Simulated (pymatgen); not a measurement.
# EuCuBi: powder lines when the lattice is scaled

EuCuBi, hexagonal, space group P6₃/mmc (No. 194), with a = 4.668 Å and c = 8.587 Å (computed by DFT). Kinematic patterns for Mo Kα radiation (0.7107 Å), computed for this cell and for copies with all axes scaled by −2.0 % and +1.0 %.

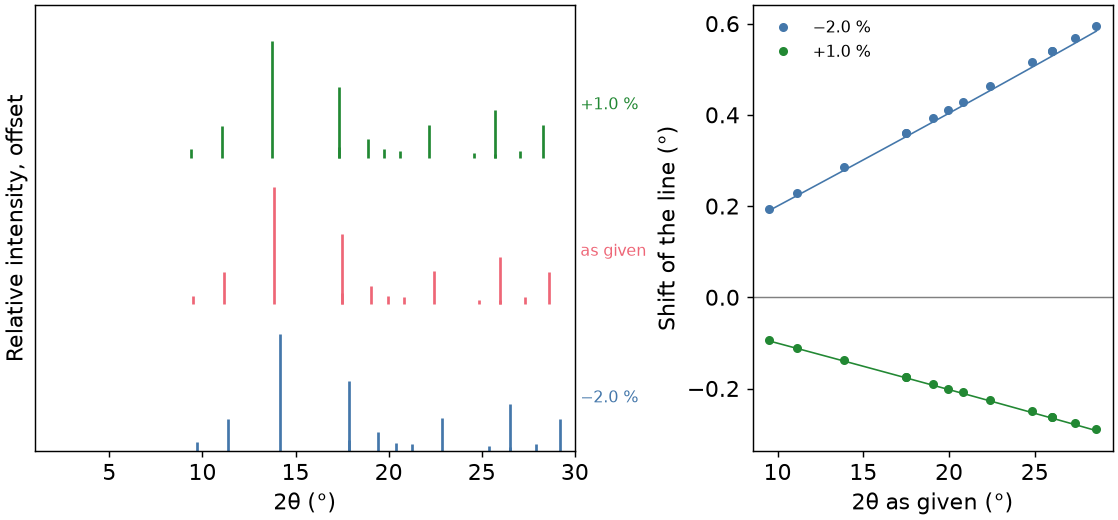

When every axis shrinks by 2.0 %, (002) at 9.49° moves by 0.19° and (212) at 28.58° by 0.60°. Differentiating Bragg's law gives Δ(2θ) = −2 tan θ · Δd/d (the curves on the right), so the same strain shifts lines at high angles most. That's why lattice constants are best taken from them.

What the underlying runs cost (pymatgen, X-ray powder pattern, EuCuBi): 3 runs, 1.5 to 1.6 s each, on 1 thread of Arm Neoverse V1, shared host.
